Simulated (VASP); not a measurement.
**Run report: Ta5Ga3, geometry relaxation (part 1 of 4)**

System: Ta5Ga3 (P6₃/mcm, 16 atoms in the cell).
Method: Kohn-Sham DFT of a periodic cell, PBE, VASP PAW PBE potentials, recommended, no spin polarisation (VASP 6.6.1).

The structure derives from an entry of the Crystallography Open Database.

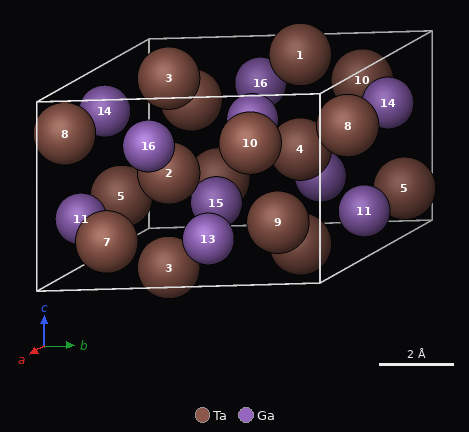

**Figure 1.** The input geometry (spheres-only view of the cell of the calculation, seen slightly off an axis; atoms are numbered from 1 in the order of the input).

Results in brief:

```json
{"quantity": "outcome", "value": "converged"}
{"quantity": "space group (tolerance 0.01 Å)", "value": "P6₃/mcm (193)"}
{"quantity": "electrons treated", "value": "188"}
{"quantity": "free energy", "value": "−138.2092 eV"}
{"quantity": "Fermi energy", "value": "6.276 eV"}
{"quantity": "gap on the k-point mesh", "value": "none (metallic)"}
{"quantity": "pressure", "value": "−0.01 GPa"}
{"quantity": "final volume", "value": "273.94 Å³"}
{"quantity": "largest force (length of the vector) at the end", "value": "0.005 eV/Å"}
{"quantity": "final cell", "value": "a = 7.733 Å, b = 7.733 Å, c = 5.290 Å, α = 90.00°, β = 90.00°, γ = 120.00°"}
{"quantity": "hardware", "value": "4 threads of Intel Xeon @ 2.50GHz (Skylake/Cascade Lake), 64 GiB of memory available, shared host"}
{"quantity": "wall time", "value": "11 min (CPU time 42 min)"}
{"quantity": "peak memory", "value": "0.57 GiB"}
```

Spin–orbit coupling is left out, which matters for Ta.

INCAR:
```
PREC = Accurate
ENCUT = 520
EDIFF = 1E-7
ISMEAR = 0
SIGMA = 0.1
LREAL = F
LASPH = T
NELM = 120
ALGO = Normal
ISIF = 3
LWAVE = F
LCHARG = F
GGA = PE
IBRION = 2
NSW = 60
EDIFFG = -0.005
POTIM = 0.3
KPAR = 4
```

KPOINTS:
```
regular mesh
0
Gamma
  4 4 5
```

POSCAR:
```
Ta5Ga3                                  
1.0
    7.7343549295      0.0000000000     -0.0000000000
   -3.8671774647      6.6981478544     -0.0000000000
   -0.0000000000      0.0000000000      5.2893144398
  Ta              Ga            
    10     6
Direct
     0.3333333300000021    0.6666666699999979    0.0000000000000000
     0.6666666699999979    0.3333333300000021    0.5000000000000000
     0.6666666699999979    0.3333333300000021    0.0000000000000000
     0.3333333300000021    0.6666666699999979    0.5000000000000000
     0.2464591718953881    0.0000000000000000    0.2500000000000000
     0.2464591718954026    0.2464591718954171    0.7500000000000000
     0.0000000000000145    0.2464591718954171    0.2500000000000000
     0.7535408281046118    0.0000000000000000    0.7500000000000000
     0.7535408281045974    0.7535408281045830    0.2500000000000000
     0.9999999999999855    0.7535408281045830    0.7500000000000000
     0.6055662671641582    0.0000000000000000    0.2500000000000000
     0.6055662671641483    0.6055662671641386    0.7500000000000000
     0.9999999999999903    0.6055662671641386    0.2500000000000000
     0.3944337328358419    0.0000000000000000    0.7500000000000000
     0.3944337328358517    0.3944337328358615    0.2500000000000000
     0.0000000000000098    0.3944337328358615    0.7500000000000000
```

Command:
```bash
cat potpaw_PBE.64/Ta_pv/POTCAR potpaw_PBE.64/Ga_d/POTCAR > POTCAR
mpirun -np 4 vasp_std > vasp.out
```

OSZICAR:
```
N       E                     dE             d eps       ncg     rms          rms(c)
DAV:   1     0.265069807981E+04    0.26507E+04   -0.86278E+04  2952   0.259E+03
DAV:   2     0.342730543056E+03   -0.23080E+04   -0.22281E+04  2688   0.838E+02
DAV:   3    -0.103709941915E+03   -0.44644E+03   -0.42518E+03  3120   0.261E+02
DAV:   4    -0.143773045424E+03   -0.40063E+02   -0.38047E+02  3168   0.705E+01
DAV:   5    -0.147484162726E+03   -0.37111E+01   -0.36079E+01  3984   0.188E+01    0.419E+01
DAV:   6    -0.140905368650E+03    0.65788E+01   -0.33393E+01  3240   0.162E+01    0.187E+01
DAV:   7    -0.139916534856E+03    0.98883E+00   -0.21725E+01  3384   0.117E+01    0.119E+01
DAV:   8    -0.138188467696E+03    0.17281E+01   -0.51050E+00  3192   0.777E+00    0.169E+00
DAV:   9    -0.138237306468E+03   -0.48839E-01   -0.12450E+00  3720   0.279E+00    0.135E+00
DAV:  10    -0.138211476109E+03    0.25830E-01   -0.87379E-02  3272   0.929E-01    0.771E-01
DAV:  11    -0.138210449898E+03    0.10262E-02   -0.15881E-02  3496   0.382E-01    0.311E-01
DAV:  12    -0.138209383450E+03    0.10664E-02   -0.13131E-02  3392   0.309E-01    0.102E-01
DAV:  13    -0.138209128477E+03    0.25497E-03   -0.19093E-03  3288   0.145E-01    0.294E-02
DAV:  14    -0.138209138339E+03   -0.98619E-05   -0.22161E-04  3768   0.429E-02    0.910E-03
DAV:  15    -0.138209135949E+03    0.23902E-05   -0.20684E-05  3456   0.153E-02    0.376E-03
DAV:  16    -0.138209136530E+03   -0.58042E-06   -0.13219E-06  3248   0.443E-03    0.166E-03
DAV:  17    -0.138209136331E+03    0.19880E-06   -0.12695E-07  1952   0.171E-03    0.723E-04
DAV:  18    -0.138209136335E+03   -0.41873E-08   -0.71177E-08  1832   0.114E-03
   1 F= -.13820914E+03 E0= -.13816863E+03  d E =-.138209E+03
       N       E                     dE             d eps       ncg     rms          rms(c)
DAV:   1    -0.138209472561E+03   -0.33623E-03   -0.92362E-03  3776   0.522E-01    0.124E-01
DAV:   2    -0.138209223385E+03    0.24918E-03   -0.84686E-04  3792   0.167E-01    0.546E-02
DAV:   3    -0.138209178931E+03    0.44454E-04   -0.25298E-04  3512   0.626E-02    0.245E-02
DAV:   4    -0.138209162049E+03    0.16883E-04   -0.57903E-05  3328   0.295E-02    0.152E-02
DAV:   5    -0.138209162087E+03   -0.38115E-07   -0.75853E-06  3720   0.800E-03    0.127E-02
DAV:   6    -0.138209162102E+03   -0.15454E-07   -0.22216E-06  3160   0.536E-03    0.653E-03
DAV:   7    -0.138209162568E+03   -0.46599E-06   -0.11941E-06  3360   0.456E-03    0.203E-03
DAV:   8    -0.138209162690E+03   -0.12138E-06   -0.26664E-07  2192   0.227E-03    0.659E-04
DAV:   9    -0.138209162709E+03   -0.19485E-07   -0.39985E-08  1664   0.905E-04
   2 F= -.13820916E+03 E0= -.13816865E+03  d E =-.263741E-04
       N       E                     dE             d eps       ncg     rms          rms(c)
DAV:   1    -0.138209171581E+03   -0.88916E-05   -0.21005E-04  3744   0.786E-02    0.188E-02
DAV:   2    -0.138209166069E+03    0.55125E-05   -0.19284E-05  3784   0.252E-02    0.825E-03
DAV:   3    -0.138209164582E+03    0.14868E-05   -0.58413E-06  3472   0.949E-03    0.376E-03
DAV:   4    -0.138209163979E+03    0.60285E-06   -0.13786E-06  2768   0.457E-03    0.228E-03
DAV:   5    -0.138209163858E+03    0.12058E-06   -0.16958E-07  2056   0.146E-03    0.186E-03
DAV:   6    -0.138209163636E+03    0.22240E-06   -0.45225E-08  1624   0.108E-03    0.840E-04
DAV:   7    -0.138209163458E+03    0.17809E-06   -0.41803E-08  1632   0.847E-04    0.298E-04
DAV:   8    -0.138209163453E+03    0.45911E-08   -0.13227E-08  1624   0.626E-04
   3 F= -.13820916E+03 E0= -.13816865E+03  d E =-.271184E-04
       N       E                     dE             d eps       ncg     rms          rms(c)
DAV:   1    -0.138209178264E+03   -0.14806E-04   -0.26700E-03  3040   0.186E-01    0.204E-02
DAV:   2    -0.138209182733E+03   -0.44685E-05   -0.14205E-04  3320   0.541E-02    0.102E-02
DAV:   3    -0.138209180571E+03    0.21620E-05   -0.10636E-05  3920   0.145E-02    0.378E-03
DAV:   4    -0.138209180169E+03    0.40148E-06   -0.21090E-06  3512   0.538E-03    0.250E-03
DAV:   5    -0.138209179983E+03    0.18642E-06   -0.40014E-07  2504   0.239E-03    0.156E-03
DAV:   6    -0.138209179836E+03    0.14651E-06   -0.62420E-08  1672   0.113E-03    0.399E-04
DAV:   7    -0.138209179811E+03    0.25597E-07   -0.24045E-08  1648   0.799E-04
   4 F= -.13820918E+03 E0= -.13816864E+03  d E =-.163572E-04
       N       E                     dE             d eps       ncg     rms          rms(c)
DAV:   1    -0.138209183875E+03   -0.40390E-05   -0.14915E-02  3008   0.440E-01    0.482E-02
DAV:   2    -0.138209208483E+03   -0.24608E-04   -0.79407E-04  3280   0.128E-01    0.240E-02
DAV:   3    -0.138209197833E+03    0.10650E-04   -0.59224E-05  3920   0.342E-02    0.893E-03
DAV:   4    -0.138209196409E+03    0.14239E-05   -0.11727E-05  3536   0.127E-02    0.592E-03
DAV:   5    -0.138209195663E+03    0.74638E-06   -0.22923E-06  3184   0.563E-03    0.377E-03
DAV:   6    -0.138209195291E+03    0.37170E-06   -0.40816E-07  2616   0.252E-03    0.105E-03
DAV:   7    -0.138209195227E+03    0.64592E-07   -0.88553E-08  1696   0.145E-03
   5 F= -.13820920E+03 E0= -.13816860E+03  d E =-.317731E-04
       N       E                     dE             d eps       ncg     rms          rms(c)
DAV:   1    -0.138209199064E+03   -0.37732E-05   -0.24917E-03  2888   0.182E-01    0.161E-02
DAV:   2    -0.138209208589E+03   -0.95247E-05   -0.16244E-04  3248   0.533E-02    0.821E-03
DAV:   3    -0.138209207985E+03    0.60387E-06   -0.11178E-05  3800   0.139E-02    0.549E-03
DAV:   4    -0.138209207415E+03    0.57011E-06   -0.22560E-06  3160   0.606E-03    0.224E-03
DAV:   5    -0.138209207492E+03   -0.77252E-07   -0.46219E-07  2640   0.254E-03
   6 F= -.13820921E+03 E0= -.13816862E+03  d E =-.122658E-04
```

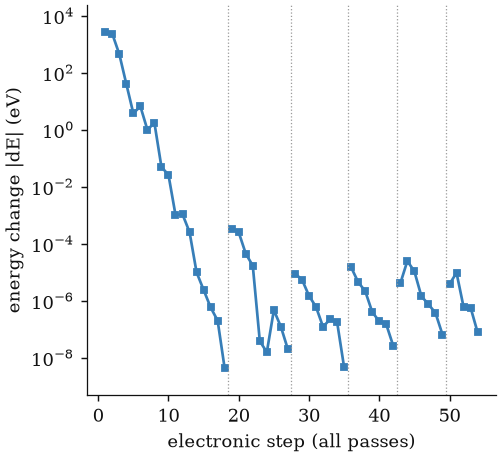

**Figure 2.** Convergence of the self-consistent field: energy change |dE| against the electronic step. Each stretch between dotted lines is the SCF of one geometry step of a relaxation. The 6 ionic steps take 5 to 18 electronic steps each.

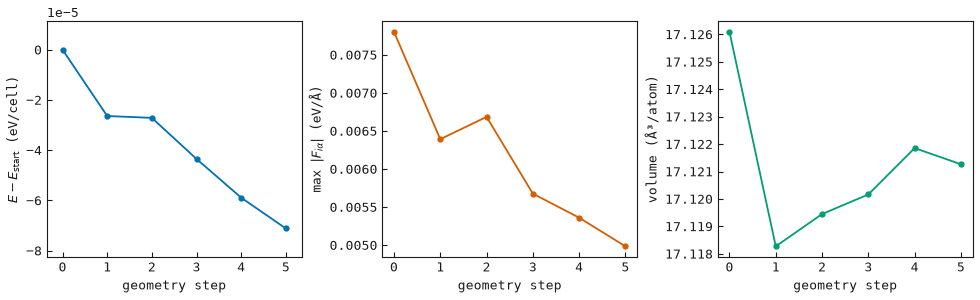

**Figure 3.** Progress of the relaxation, step by step (steps are counted from 0). Over 5 geometry steps the energy falls by 0.1 meV per cell of the calculation. The largest force component goes from 0.0078 to 0.005 eV/Å. No atom moves by more than 0.005 Å relative to the cell. The space group stays P6_3/mcm (No. 193). (Atoms are counted from 1 in the order of the input.)

Parts of OUTCAR:
```
PREC = Accurate
   ENCUT = 520
   EDIFF = 1E-7
   ISMEAR = 0
   LREAL = F
   LASPH = T
   NELM = 120
   ISIF = 3
   GGA = PE
   IBRION = 2
   NSW = 60
   EDIFFG = -0.005
   POTIM = 0.3

 ion  position               nearest neighbor table
   1  0.333  0.667  0.000-   4 2.64   4 2.64  13 2.72  14 2.72  16 2.72  11 2.72  12 2.72  15 2.72
                            10 3.25   5 3.25   8 3.25   7 3.25   9 3.25   6 3.25
   2  0.667  0.333  0.500-   3 2.64   3 2.64  16 2.72  11 2.72  13 2.72  14 2.72  15 2.72  12 2.72
                             7 3.25   8 3.25   5 3.25  10 3.25   6 3.25   9 3.25
   3  0.667  0.333  0.000-   2 2.64   2 2.64  16 2.72  11 2.72  13 2.72  14 2.72  15 2.72  12 2.72
                             7 3.25   8 3.25   5 3.25  10 3.25   6 3.25   9 3.25
   4  0.333  0.667  0.500-   1 2.64   1 2.64  13 2.72  14 2.72  16 2.72  11 2.72  12 2.72  15 2.72
                            10 3.25   5 3.25   8 3.25   7 3.25   9 3.25   6 3.25
   5  0.246  0.000  0.250-  15 2.67  13 2.67  11 2.78  14 2.88  14 2.88   4 3.25   1 3.25   2 3.25
                             3 3.25   6 3.26   6 3.26  10 3.26  10 3.26   7 3.30   9 3.30
   6  0.246  0.246  0.750-  16 2.67  14 2.67  12 2.78  15 2.88  15 2.88   3 3.25   2 3.25   4 3.25
                             1 3.25   7 3.26   7 3.26   5 3.26   5 3.26   8 3.30  10 3.30
   7  0.000  0.246  0.250-  15 2.67  11 2.67  13 2.78  16 2.88  16 2.88   3 3.25   2 3.25   4 3.25
                             1 3.25   6 3.26   6 3.26   8 3.26   8 3.26   5 3.30   9 3.30
   8  0.754  0.000  0.750-  12 2.67  16 2.67  14 2.78  11 2.88  11 2.88   3 3.25   2 3.25   4 3.25
                             1 3.25   9 3.26   9 3.26   7 3.26   7 3.26  10 3.30   6 3.30
   9  0.754  0.754  0.250-  13 2.67  11 2.67  15 2.78  12 2.88  12 2.88   4 3.25   1 3.25   2 3.25
                             3 3.25  10 3.26  10 3.26   8 3.26   8 3.26   5 3.30   7 3.30
  10  1.000  0.754  0.750-  12 2.67  14 2.67  16 2.78  13 2.88  13 2.88   4 3.25   1 3.25   2 3.25
                             3 3.25   9 3.26   9 3.26   5 3.26   5 3.26   8 3.30   6 3.30
  11  0.606  0.000  0.250-   9 2.67   7 2.67   2 2.72   3 2.72   1 2.72   4 2.72   5 2.78   8 2.88
                             8 2.88
  12  0.606  0.606  0.750-  10 2.67   8 2.67   1 2.72   4 2.72   3 2.72   2 2.72   6 2.78   9 2.88
                             9 2.88
  13  1.000  0.606  0.250-   9 2.67   5 2.67   1 2.72   4 2.72   3 2.72   2 2.72   7 2.78  10 2.88
                            10 2.88
  14  0.394  0.000  0.750-   6 2.67  10 2.67   1 2.72   4 2.72   3 2.72   2 2.72   8 2.78   5 2.88
                             5 2.88
  15  0.394  0.394  0.250-   7 2.67   5 2.67   2 2.72   3 2.72   1 2.72   4 2.72   9 2.78   6 2.88
                             6 2.88
  16  0.000  0.394  0.750-   6 2.67   8 2.67   2 2.72   3 2.72   1 2.72   4 2.72  10 2.78   7 2.88
                             7 2.88

  LATTYP: Found a hexagonal cell.
 ALAT       =     7.7343549295
 C/A-ratio  =     0.6838727325

  Lattice vectors:

 A1 = (   7.7343549295,   0.0000000000,   0.0000000000)
 A2 = (  -3.8671774647,   6.6981478544,   0.0000000000)
 A3 = (   0.0000000000,   0.0000000000,   5.2893144398)

Analysis of symmetry for initial positions (statically):
=====================================================================
 Subroutine PRICEL returns:
 Original cell was already a primitive cell.

 Routine SETGRP: Setting up the symmetry group for a
 hexagonal supercell.

 Subroutine GETGRP returns: Found 24 space group operations
 (whereof 12 operations were pure point group operations)
 out of a pool of 24 trial point group operations.

The static configuration has the point symmetry D_3d.
 The point group associated with its full space group is D_6h.

Analysis of symmetry for dynamics (positions and initial velocities):
=====================================================================
 Subroutine PRICEL returns:
 Original cell was already a primitive cell.

 Routine SETGRP: Setting up the symmetry group for a
 hexagonal supercell.

 Subroutine GETGRP returns: Found 24 space group operations
 (whereof 12 operations were pure point group operations)
 out of a pool of 24 trial point group operations.

The dynamic configuration has the point symmetry D_3d.
 The point group associated with its full space group is D_6h.

 Subroutine INISYM returns: Found 24 space group operations
 (whereof 12 operations are pure point group operations),
 and found     1 'primitive' translations

----------------------------------------------------------------------------------------

                                     Primitive cell

  volume of cell :     274.0174

  direct lattice vectors                    reciprocal lattice vectors
     7.734354930  0.000000000  0.000000000     0.129293265  0.074647501  0.000000000
    -3.867177465  6.698147854  0.000000000     0.000000000  0.149295002  0.000000000
     0.000000000  0.000000000  5.289314440     0.000000000  0.000000000  0.189060418

  length of vectors
     7.734354930  7.734354933  5.289314440     0.149295002  0.149295002  0.189060418

  position of ions in fractional coordinates (direct lattice)
     0.333333330  0.666666670  0.000000000
     0.666666670  0.333333330  0.500000000
     0.666666670  0.333333330  0.000000000
     0.333333330  0.666666670  0.500000000
     0.246459172  0.000000000  0.250000000
     0.246459172  0.246459172  0.750000000
     0.000000000  0.246459172  0.250000000
     0.753540828  0.000000000  0.750000000
     0.753540828  0.753540828  0.250000000
     1.000000000  0.753540828  0.750000000
     0.605566267  0.000000000  0.250000000
     0.605566267  0.605566267  0.750000000
     1.000000000  0.605566267  0.250000000
     0.394433733  0.000000000  0.750000000
     0.394433733  0.394433733  0.250000000
     0.000000000  0.394433733  0.750000000

  ion indices of the primitive-cell ions
   primitive index   ion index
                 1           1
                 2           2
                 3           3
                 4           4
                 5           5
                 6           6
                 7           7
                 8           8
                 9           9
                10          10
                11          11
                12          12
                13          13
                14          14
                15          15
                16          16

----------------------------------------------------------------------------------------

 KPOINTS: regular mesh

Automatic generation of k-mesh.
 Grid dimensions read from file:
 generate k-points for:    4    4    5

 Generating k-lattice:

  Cartesian coordinates                     Fractional coordinates (reciprocal lattice)
     0.032323316  0.018661875  0.000000000     0.250000000  0.000000000  0.000000000
     0.000000000  0.037323751  0.000000000     0.000000000  0.250000000  0.000000000
     0.000000000  0.000000000  0.037812084     0.000000000  0.000000000  0.200000000

  Length of vectors
     0.037323751  0.037323751  0.037812084

  Shift w.r.t. Gamma in fractional coordinates (k-lattice)
     0.000000000  0.000000000  0.000000000

 Subroutine IBZKPT returns following result:
 ===========================================

 Found     12 irreducible k-points:

 Following reciprocal coordinates:
            Coordinates               Weight
  0.000000  0.000000  0.000000      1.000000
  0.250000  0.000000  0.000000      6.000000
  0.500000  0.000000  0.000000      3.000000
  0.250000  0.250000  0.000000      6.000000
  0.000000  0.000000  0.200000      2.000000
  0.250000  0.000000  0.200000     12.000000
  0.500000  0.000000  0.200000      6.000000
  0.250000  0.250000  0.200000     12.000000
  0.000000  0.000000  0.400000      2.000000
  0.250000  0.000000  0.400000     12.000000
  0.500000  0.000000  0.400000      6.000000
  0.250000  0.250000  0.400000     12.000000
```
